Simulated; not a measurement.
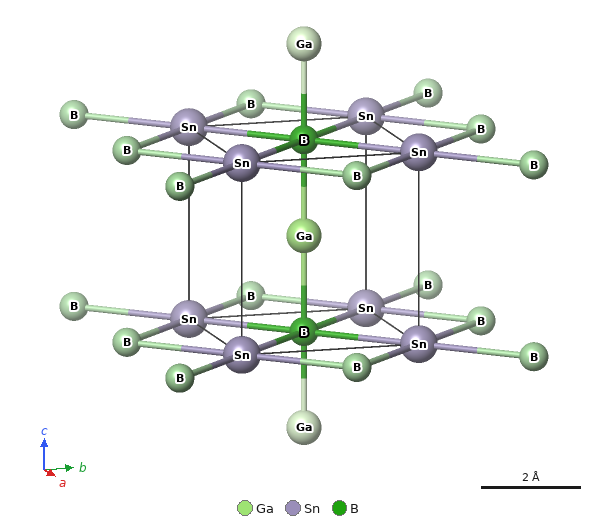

View slightly off an axis, drawn as a ball-and-stick model. The box is the conventional unit cell; atoms on or close to its faces, edges and corners are drawn wherever they repeat. Bonded atoms from the next cells complete the picture, in fainter colours. Cell: a = 3.74 Å, b = 3.74 Å, c = 3.97 Å, α = 90.00°, β = 90.00°, γ = 90.00°.

Provenance: a structure type filled with these elements by a generator (whether the compound takes this form wasn't checked). Earlier steps of the study may have refined or changed the cell and positions. A calculation with the program used it as input.

**Describe the arrangement of the atoms.**

The material is GaSnB. It belongs to space group P4/mmm (No. 123) and has a primitive tetragonal lattice. With Z = 1, the cell contains 1 Ga, 1 Sn, 1 B. Each Ga atom is coordinated by two B in a linear arrangement at about 2.0 Å. Each Sn atom is coordinated by four B in a square planar arrangement at about 2.6 Å. The coordination shell of B holds four Sn and two Ga in a distorted octahedral arrangement (about 2.6 Å to Sn, 2.0 Å to Ga). The bonds build a three-dimensional framework.

Computational set-up: DFT PBE, scalar-relativistic, plane waves, PAW, plane-wave cutoff 420 eV, k-grid 14×14×12, Gaussian smearing of 0.1 eV, no spin polarisation.

**Is the electronic structure metallic or gapped?**

A metal: bands cross the Fermi level.

**How are the electrons shared out in a Bader analysis?**

Ga +0.36 e; Sn +0.42 e; B -0.78 e.

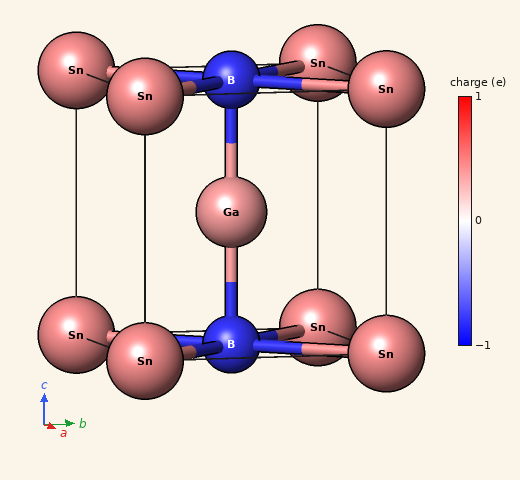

The atoms coloured by those charges. The run's cell of 3 atoms is drawn.

**Is this an equilibrium geometry for the method given?**

Yes. All forces vanish to within 0.01 eV/Å. The pressure is 0.0 GPa, close to zero.

Cost: the PBE single point behind this (3 atoms in its input) took 63 s of wall time on one thread of Arm Neoverse V1, with a peak memory of 0.56 GiB. Command: `dft run input.yaml --threads 1 --pin off --max-ram 2560MiB --backend cpu --events-out ev --progress --plain --runs-dir out`. The host was shared with other jobs. The program was a development build.
